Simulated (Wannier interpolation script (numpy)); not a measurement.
# Where the Berry curvature of WC sits

Qusongite (WC), hexagonal, space group P6̄m2 (No. 187); a = 2.907 Å and c = 2.837 Å. The curvature comes from a PBE run with spin–orbit coupling in Quantum ESPRESSO, interpolated by Wannier functions on 5 × 5 × 5 k-points. The map shows the x component of the Berry curvature of the filled states on the plane through Γ at right angles to x, over one repeat of the reciprocal lattice. Here x lies along a and z along c.

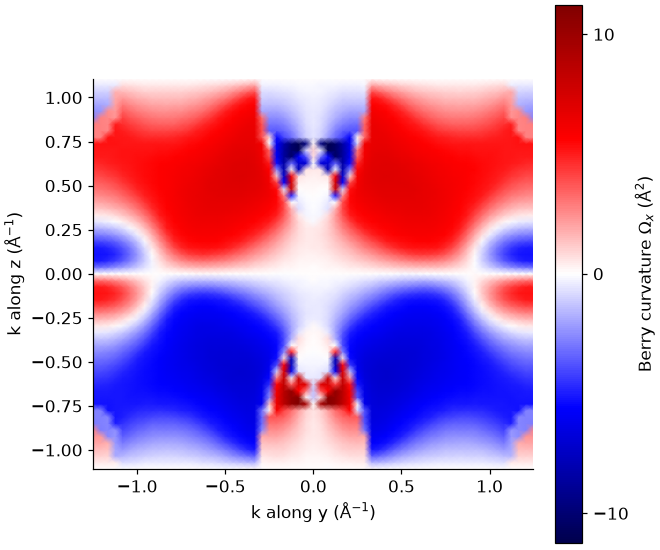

The curvature is uneven: 19 % of the points hold half of its total size. Sampled on 61 × 61 points, the values run from −18.8 to 18.3 Å², and the colour scale is logarithmic away from zero. The points lie 0.042 Å⁻¹ apart; finer structure doesn't show, so thin lines can break up into dashes, and the extremes depend on the spacing. Without magnetism the curvature is odd in k and cancels over the whole zone. It shows only where the crystal lacks a centre of inversion.

Values given without a source come from calculations.

Measured cost of this study's runs, whether or not they are used above (PBE, spin-orbit, WC, 2 atoms, cutoff 952.4 eV), on shared hosts:

| program | run | k-mesh | hardware | wall time |
| --- | --- | --- | --- | --- |
| Quantum ESPRESSO's pw.x | SCF | 8×8×7 | 2 MPI ranks of Arm Neoverse V1 | 35 s |
| Quantum ESPRESSO's pw.x | states at fixed density | 5×5×5 | 2 MPI ranks of Arm Neoverse V1 | 3.3 min |
| Wannier interpolation script | sums over meshes up to 95×95×95 | 5×5×5 | 2 threads of Arm Neoverse V1 | 80 s |

Each time is that of one step. Some steps read the files of earlier runs, which need not all be listed here.
